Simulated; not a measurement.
## Geometry relaxation, with input and output: PbO₂ (part 1 of 2)

- system: PbO₂ (Pbcn, 12 atoms in the cell)
- method: DFT, r2SCAN, plane-wave PAW, default files, scalar-relativistic, no spin polarisation

Its volume is 1.03 times that of the source entry. It belongs to a series of runs on one base structure; here: volume scaled by 1.03, ions relaxed.

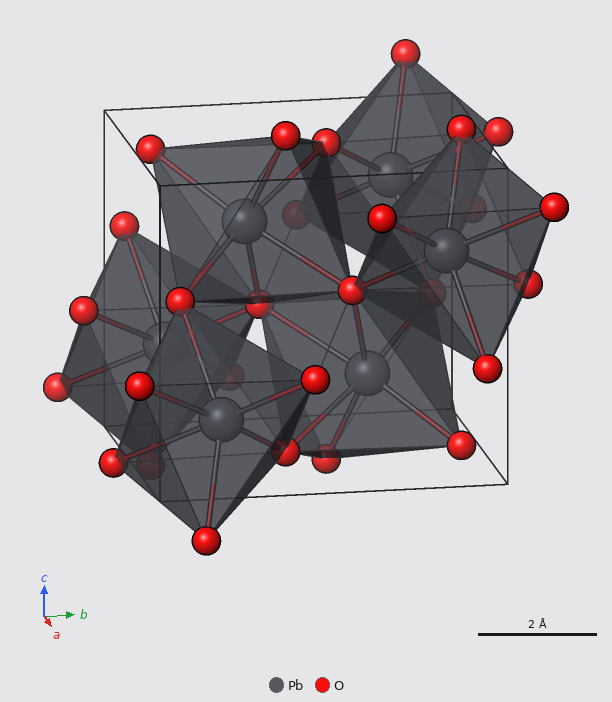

*The starting structure (polyhedral view of the cell of the calculation, seen slightly off an axis; polyhedra are completed across the faces of the cell).*

Input file
```yaml
crystal:
  lattice:
    - [4.9959833836, 0.0, 0.0]
    - [0.0, 6.0099246242, 0.0]
    - [0.0, 0.0, 5.5514292824]
  atoms:
    - { symbol: Pb, position: [0.0, 0.1765641652, 0.25] }
    - { symbol: Pb, position: [0.5, 0.3234358348, 0.75] }
    - { symbol: Pb, position: [0.0, 0.8234358348, 0.75] }
    - { symbol: Pb, position: [0.5, 0.6765641652, 0.25] }
    - { symbol: O, position: [0.2658797494, 0.4041028384, 0.4273675399] }
    - { symbol: O, position: [0.2341202506, 0.0958971616, 0.9273675399] }
    - { symbol: O, position: [0.7658797494, 0.0958971616, 0.5726324601] }
    - { symbol: O, position: [0.7341202506, 0.4041028384, 0.0726324601] }
    - { symbol: O, position: [0.7341202506, 0.5958971616, 0.5726324601] }
    - { symbol: O, position: [0.7658797494, 0.9041028384, 0.0726324601] }
    - { symbol: O, position: [0.2341202506, 0.9041028384, 0.4273675399] }
    - { symbol: O, position: [0.2658797494, 0.5958971616, 0.9273675399] }
kpoints:
  mp_grid: { grid: [7, 6, 6] }
scf:
  occupations: { method: fermi_dirac, width: 0.05 }
hamiltonian:
  xc: r2scan
  pseudopotentials: { kind: paw }
output:
  forces: true
  stress: true
  populations: true
  efg: { quadrupole_moments_barn: { O: -0.02558 }, contact_densities: true }
relax:
  f_tol: 0.02
  max_steps: 60
```

Command:
```bash
dft run input.yaml --threads 4 --pin off --max-ram 8192MiB --backend cpu --events-out ev --progress --plain --runs-dir out
```

What the program printed
```
Warning: output.stress: scf.convergence.dr2_threshold = 1e-7 eV (the SCF's general default) is looser than the 1.2e-9 eV advised for a printed stress (1e-10 eV for each atom of the cell: 12). What an SCF threshold leaves in a stress goes as its square root, and in the free energy as the threshold itself, and one threshold admits the most on a small cell: of the crystals measured, under no hybrid functional and no lock of the moments, on runs that ended without the residual-converged pass, on stresses that held no estimate of that error, the worst erred by over 100 MPa in a component at 1e-7 eV an atom and by under 5 at 1e-10. Every solve of this run answers to scf.convergence.dr2_threshold, and the tensor of one is reported: a single SCF on the reported geometry and on this run's grids (its basis.xc_grid and basis.ecutrho_ratio typed), with scf.convergence.dr2_threshold at 1.2e-9 eV or tighter, prints it and tightens no other solve. Else set scf.convergence.dr2_threshold to 1.2e-9 eV or tighter. The threshold is an SCF's pass mark: one that does not reach it within its budget of iterations ends unconverged, or closes short of it on a stop that the run arms, and scf.convergence.dr2_threshold's page says what that costs each kind of run
Pb: output.efg is read without spin–orbit coupling, which moves field gradients at and beside such atoms by some per cent and up to a factor of two; PAW files take it under magnetization.noncollinear and magnetization.spin_orbit
Engine: dft, aarch64-unknown-linux-gnu
Pseudopotentials: kind: paw
Pseudopotential: Pb, paw, valence charge 14, recommended cutoff 500 eV (meta_gga), Pb.paw
Pseudopotential: O, paw, valence charge 6, recommended cutoff 500 eV (meta_gga), O.paw
Functional definition: r2SCAN
  parameter k0 = 0.174
  parameter k1 = 0.065
  parameter a1 = 4.9479
  exchange = r2scan_x(k0 = k0, k1 = k1, a1 = a1)
  correlation = r2scan_c
Crystal: 12 atoms, lattice volume = 166.684 Å³
Basis set: ecut = 500 eV, 4235 PW (Γ), exchange–correlation on 160×180×180 points (64 copies of the dense FFT grid, shifted against one another)
Bands: 64, of which v1, the nominal top of the filled ones, is band 52 counted from 1 (51 counted from 0)
Symmetry: 8 space group operations
Space group: Pbcn (ITA 60), of the structure as read, at distance tolerance 5.5e-5 Å
k-points: 64 of 252
Non-local potential: Pb, projectors of the file, l = 0: 2, l = 1: 2, l = 2: 2, l = 3: 2
Non-local potential: O, projectors of the file, l = 0: 2, l = 1: 2, l = 2: 1
PAW form: soft (Blöchl's): semilocal exchange-correlation on the pseudo side does not see the compensation charge
PAW frozen core: Pb, regenerated for the run's functional (the file was generated under x = pbe(κ = 0.804, μ = 0.2195149727645171), c = pbe(β = 0.06672455060314922))
PAW frozen core: O, regenerated for the run's functional (the file was generated under x = pbe(κ = 0.804, μ = 0.2195149727645171), c = pbe(β = 0.06672455060314922))
PAW one-centre angular grid: Pb, 590 points (default); XC on 160 Gauss nodes
PAW one-centre angular grid: O, 302 points (default); XC on 160 Gauss nodes
Initial density: superposition of atomic densities (neutral atoms: chi_scale 0, normalization atom), corrected by the library's trained network
Initial wavefunctions: pseudopotential atomic-orbital guess
Functional: x = r2scan, c = r2scan; τ floored in thin density (d = 2e-4 eV/Å³)
SCF iter   1: F=—  HF=-52222.666132 eV  |F-HF|=—  |Δ(HF+E_count)|=         —  Δρ=1.08e-2  dr2=1.07e-1  dr2_τ=3.40e-1  ethr=1.77e-3  ⟨swp⟩=7.1  Hψ=19727  notcnv=0  defer=107
preconditioner: auto → Resta (q_TF=auto, 2.522 Å⁻¹)  ε∞=3.9  [insulator: Δε(μ)=0.320 eV  Ē_g=17.199 eV  σ=0.050 eV  W_gap=0.92  n_scr=44 (ndim 8)  ℏωp=29.3 eV  f_vac=0.042  D(μ)=0.19/eV (n_scr^D=0)  ε∞_Penn≈3.9]
SCF iter   2: F=—  HF=-52222.813651 eV  |F-HF|=—  |Δ(HF+E_count)|=   1.48e-1  Δρ=6.20e-3  dr2=3.59e-2  dr2_τ=1.30e-3  ethr=1.03e-4  ⟨swp⟩=2.3  Hψ=8323  notcnv=0  defer=479
SCF iter   3: F=—  HF=-52222.808164 eV  |F-HF|=—  |Δ(HF+E_count)|=   5.49e-3  Δρ=1.06e-3  dr2=1.34e-3  dr2_τ=1.44e-4  ethr=3.45e-5  ⟨swp⟩=2.3  Hψ=5744  notcnv=0  defer=479
SCF iter   4: F=—  HF=-52222.808380 eV  |F-HF|=—  |Δ(HF+E_count)|=   2.16e-4  Δρ=6.16e-4  dr2=5.64e-4  dr2_τ=8.98e-5  ethr=1.29e-6  ⟨swp⟩=2.5  Hψ=7095  notcnv=0  defer=479
SCF iter   5: F=—  HF=-52222.808295 eV  |F-HF|=—  |Δ(HF+E_count)|=   8.55e-5  Δρ=2.48e-4  dr2=1.22e-4  dr2_τ=2.11e-6  ethr=5.42e-7  ⟨swp⟩=2.3  Hψ=5534  notcnv=0  defer=479
SCF iter   6: F=—  HF=-52222.808277 eV  |F-HF|=—  |Δ(HF+E_count)|=   1.82e-5  Δρ=1.01e-4  dr2=1.81e-5  dr2_τ=4.38e-7  ethr=1.18e-7  ⟨swp⟩=2.7  Hψ=6309  notcnv=0  defer=479
SCF iter   7: F=-52222.808273 eV  HF=-52222.808273 eV  |F-HF|=7.26e-8  |Δ(HF+E_count)|=   3.89e-6  Δρ=9.99e-6  dr2=1.77e-7  dr2_τ=7.42e-9  ethr=9.62e-9  ⟨swp⟩=5.9  Hψ=15323  notcnv=0
SCF 1 converged in 7 iterations: F = -52222.808273 eV  dr2 = 1.77e-7
  greatest PAW one-centre occupation: 0.986 electrons in one spin orbital (limit 2), on the Pb atom at site 2 (counted from 0), in its partial waves of l = 2
relax step   1: F+E_penalty+E_count = -52222.80827255 eV  Δ(F+E_penalty+E_count) = +0.000e0 eV  max|allowed force component| = 6.356e-2 eV/Å  Δτ_max = 0.0000 Å  (7 SCF iters, dr2 threshold 1.00e-5 eV, accepted)
Initial density: handed on by an earlier stage of this run
Initial wavefunctions: those handed on with the density
iter 1 solved again at ethr=1.00e-5 eV; its pass at ethr=3.10e-3 eV (dr2=1.04e-2 eV) is discarded
SCF iter   1: F=—  HF=-52222.798081 eV  |F-HF|=—  |Δ(HF+E_count)|=         —  Δρ=4.70e-3  dr2=1.10e-2  dr2_τ=1.59e-1  ethr=1.00e-5  ⟨swp⟩=2.0  Hψ=12332  notcnv=0  defer=479
preconditioner: auto → Resta (q_TF=auto, 2.522 Å⁻¹)  ε∞=3.9  [insulator: Δε(μ)=0.304 eV  Ē_g=17.182 eV  σ=0.050 eV  W_gap=0.91  n_scr=44 (ndim 8)  ℏωp=29.3 eV  f_vac=0.041  D(μ)=0.20/eV (n_scr^D=0)  ε∞_Penn≈3.9]
SCF iter   2: F=—  HF=-52222.815745 eV  |F-HF|=—  |Δ(HF+E_count)|=   1.77e-2  Δρ=2.22e-3  dr2=2.44e-3  dr2_τ=2.51e-4  ethr=1.00e-5  ⟨swp⟩=2.0  Hψ=7234  notcnv=0  defer=479
SCF iter   3: F=—  HF=-52222.816120 eV  |F-HF|=—  |Δ(HF+E_count)|=   3.75e-4  Δρ=6.35e-4  dr2=3.32e-4  dr2_τ=4.78e-5  ethr=2.35e-6  ⟨swp⟩=2.1  Hψ=6950  notcnv=0  defer=479
SCF iter   4: F=—  HF=-52222.816193 eV  |F-HF|=—  |Δ(HF+E_count)|=   7.30e-5  Δρ=1.65e-4  dr2=3.69e-5  dr2_τ=6.09e-6  ethr=3.19e-7  ⟨swp⟩=2.3  Hψ=5756  notcnv=0  defer=479
SCF iter   5: F=—  HF=-52222.816104 eV  |F-HF|=—  |Δ(HF+E_count)|=   8.93e-5  Δρ=5.97e-5  dr2=4.31e-6  dr2_τ=3.83e-7  ethr=3.55e-8  ⟨swp⟩=2.4  Hψ=6575  notcnv=0  defer=479
SCF iter   6: F=—  HF=-52222.816107 eV  |F-HF|=—  |Δ(HF+E_count)|=   2.76e-6  Δρ=1.23e-5  dr2=2.11e-7  dr2_τ=1.65e-8  ethr=4.14e-9  ⟨swp⟩=2.7  Hψ=7467  notcnv=0  defer=479
SCF iter   7: F=-52222.816107 eV  HF=-52222.816107 eV  |F-HF|=3.81e-9  |Δ(HF+E_count)|=   8.97e-8  Δρ=2.81e-6  dr2=1.03e-8  dr2_τ=6.86e-10  ethr=9.62e-11  ⟨swp⟩=5.3  Hψ=15318  notcnv=0
SCF 2 converged in 7 iterations: F = -52222.816107 eV  dr2 = 1.03e-8
relax step   2: F+E_penalty+E_count = -52222.81610695 eV  Δ(F+E_penalty+E_count) = -7.834e-3 eV  max|allowed force component| = 4.065e-2 eV/Å  Δτ_max = 0.0213 Å  (7 SCF iters, accepted)
SCF iter   1: F=—  HF=-52222.814471 eV  |F-HF|=—  |Δ(HF+E_count)|=         —  Δρ=1.35e-3  dr2=1.30e-3  dr2_τ=1.10e-2  ethr=8.04e-6  ⟨swp⟩=4.5  Hψ=10651  notcnv=0  defer=479
preconditioner: auto → Resta (q_TF=auto, 2.522 Å⁻¹)  ε∞=3.9  [insulator: Δε(μ)=0.297 eV  Ē_g=17.196 eV  σ=0.050 eV  W_gap=0.90  n_scr=44 (ndim 8)  ℏωp=29.3 eV  f_vac=0.041  D(μ)=0.21/eV (n_scr^D=0)  ε∞_Penn≈3.9]
SCF iter   2: F=—  HF=-52222.816701 eV  |F-HF|=—  |Δ(HF+E_count)|=   2.23e-3  Δρ=5.94e-4  dr2=1.96e-4  dr2_τ=2.02e-5  ethr=1.25e-6  ⟨swp⟩=2.0  Hψ=8058  notcnv=0  defer=479
SCF iter   3: F=—  HF=-52222.816736 eV  |F-HF|=—  |Δ(HF+E_count)|=   3.43e-5  Δρ=1.99e-4  dr2=3.19e-5  dr2_τ=3.26e-6  ethr=1.89e-7  ⟨swp⟩=3.0  Hψ=7558  notcnv=0  defer=479
SCF iter   4: F=—  HF=-52222.816656 eV  |F-HF|=—  |Δ(HF+E_count)|=   7.99e-5  Δρ=5.55e-5  dr2=4.73e-6  dr2_τ=6.33e-7  ethr=3.06e-8  ⟨swp⟩=3.0  Hψ=6946  notcnv=0  defer=479
SCF iter   5: F=—  HF=-52222.816655 eV  |F-HF|=—  |Δ(HF+E_count)|=   5.96e-7  Δρ=1.54e-5  dr2=4.46e-7  dr2_τ=2.92e-8  ethr=4.55e-9  ⟨swp⟩=2.4  Hψ=6757  notcnv=0  defer=479
SCF iter   6: F=-52222.816655 eV  HF=-52222.816655 eV  |F-HF|=7.65e-9  |Δ(HF+E_count)|=   7.67e-8  Δρ=4.33e-6  dr2=2.16e-8  dr2_τ=1.89e-9  ethr=9.62e-11  ⟨swp⟩=6.0  Hψ=17685  notcnv=0
SCF 3 converged in 6 iterations: F = -52222.816655 eV  dr2 = 2.16e-8
relax step   3: F+E_penalty+E_count = -52222.81665513 eV  Δ(F+E_penalty+E_count) = -5.482e-4 eV  max|allowed force component| = 1.175e-2 eV/Å  Δτ_max = 0.0054 Å  (6 SCF iters, accepted)
NSCF: frozen V_eff on 64 k-points
the band table was solved once a step of the walk had ended and its energy, with any forces and stress, was formed, with the checks that follow a solve (21238 applications of the Hamiltonian). They found nothing against the state; the energy, forces and stress were not computed again (output.eigenvalues in the input reference)
iter 1 solved again at ethr=2.07e-11 eV; its pass at ethr=3.10e-3 eV (dr2=2.15e-8 eV) is discarded
SCF iter   1: F=—  HF=-52222.816655 eV  |F-HF|=—  |Δ(HF+E_count)|=         —  Δρ=4.33e-6  dr2=2.16e-8  dr2_τ=1.89e-9  ethr=2.07e-11  ⟨swp⟩=1.0  Hψ=11520  notcnv=0
preconditioner: auto → Resta (q_TF=auto, 2.522 Å⁻¹)  ε∞=3.9  [insulator: Δε(μ)=0.294 eV  Ē_g=17.193 eV  σ=0.050 eV  W_gap=0.90  n_scr=44 (ndim 8)  ℏωp=29.3 eV  f_vac=0.040  D(μ)=0.21/eV (n_scr^D=0)  ε∞_Penn≈3.9]
SCF iter   2: F=-52222.816655 eV  HF=-52222.816655 eV  |F-HF|=3.61e-9  |Δ(HF+E_count)|=   7.76e-9  Δρ=2.35e-6  dr2=6.77e-9  dr2_τ=2.98e-10  ethr=2.07e-11  ⟨swp⟩=4.0  Hψ=12176  notcnv=0
SCF 4 converged in 2 iterations: F = -52222.816655 eV  dr2 = 6.77e-9
```

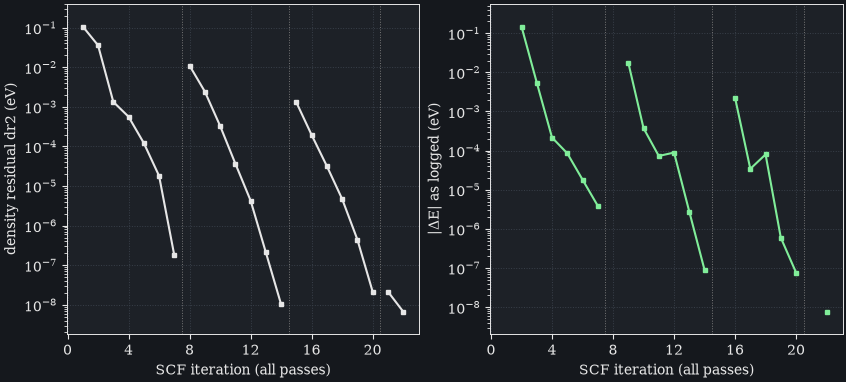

*Convergence of the self-consistent field: density residual dr2 and size of the energy change against the SCF iteration. Dotted lines part the SCF passes that the log prints in full.*

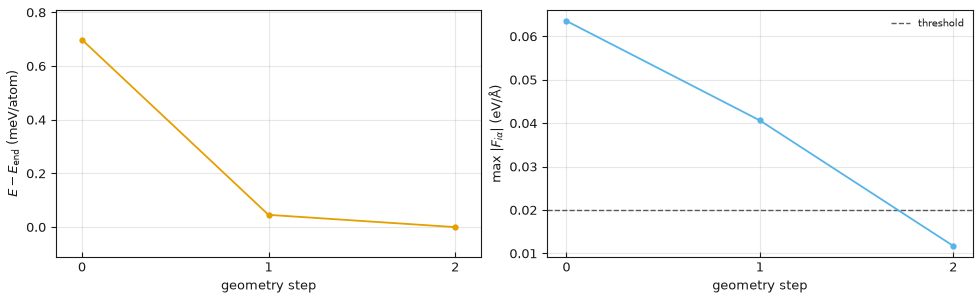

*Progress of the relaxation, step by step (the first geometry is step 0 here and step 1 in the log).*

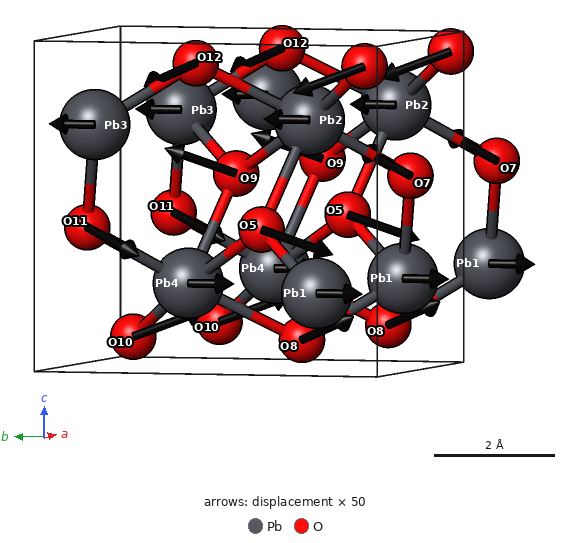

*The starting structure with the displacements as black arrows, magnified 50 times (ball-and-stick view of the cell of the calculation, repeated 2 × 1 × 1, seen at an oblique angle).*

Over 2 geometry steps the energy falls by 0.7 meV per atom. The largest force component goes from 0.064 to 0.012 eV/Å. The largest moves, 0.026 Å, are those of 8 atoms (O5, O6, O7, O8 and others). Largest moves by element: O 0.026 Å, Pb 0.016 Å. The cell stays as it was. Distances before and after: Pb1–O6 2.193 → 2.186 Å, Pb1–O10 2.240 → 2.235 Å. The space group stays Pbcn (No. 60). (Atoms are counted from 1 in the order of the input.)

```
NSCF: frozen V_eff on 64 k-points
the band table was solved once a step of the walk had ended and its energy, with any forces and stress, was formed, with the checks that follow a solve (16595 applications of the Hamiltonian). They found nothing against the state; the energy, forces and stress were not computed again (output.eigenvalues in the input reference)
SCF converged after 2 iterations
Free energy (F): -52222.816655 eV
Harris-Foulkes:  -52222.816655 eV  (|F-HF|=3.61e-9)
Internal energy: -52222.813183 eV  (E = F + TS)
E sigma→0 (E₀):  -52222.814919 eV
Entropy (-TS):   -0.003472 eV (-0.289 meV/atom)
Fermi energy:    7.828711 eV
--- Per-component energies (eV) ---
  E_band       = -215.056222
  E_kinetic    = 2564.977473
  E_local      = -6662.333914  (includes V_loc(G=0)·N_el)
  E_nonlocal   = 1809.825091
  E_hartree    = 2563.263154
  E_xc         = -1393.723951
  E_vxc        = -1390.003024  (∫ρ·V_xc dr)
  E_paw        = -43071.556042  (= ΣΔE_a)
  E_vpaw       = -1757.516670  (= ΣTr[D̂ρ^β])
  E_aug_tail   = 0.008272  (compensation charges beyond the density's cutoff)
  E_vtau       = 93.459338  (kinetic-family band-sum trace: ∫τ·v_τ [+ j·A + Jᵃ·Aᵃ] dr)
  E_ewald      = -8036.879750
  E_core_change = 3.606482  (= ΣΔE_core)
  E_smearing   = -0.003472  (= −TS)
  E_closure    = 0.000000  (closes the sum)
  Σ components = -52222.816655   (vs F -52222.816655, Δ=0.00e0)
```

The run behind this (12 atoms in its input) took 79 s (wall time) on 4 threads (processor not recorded). The program was a development build.
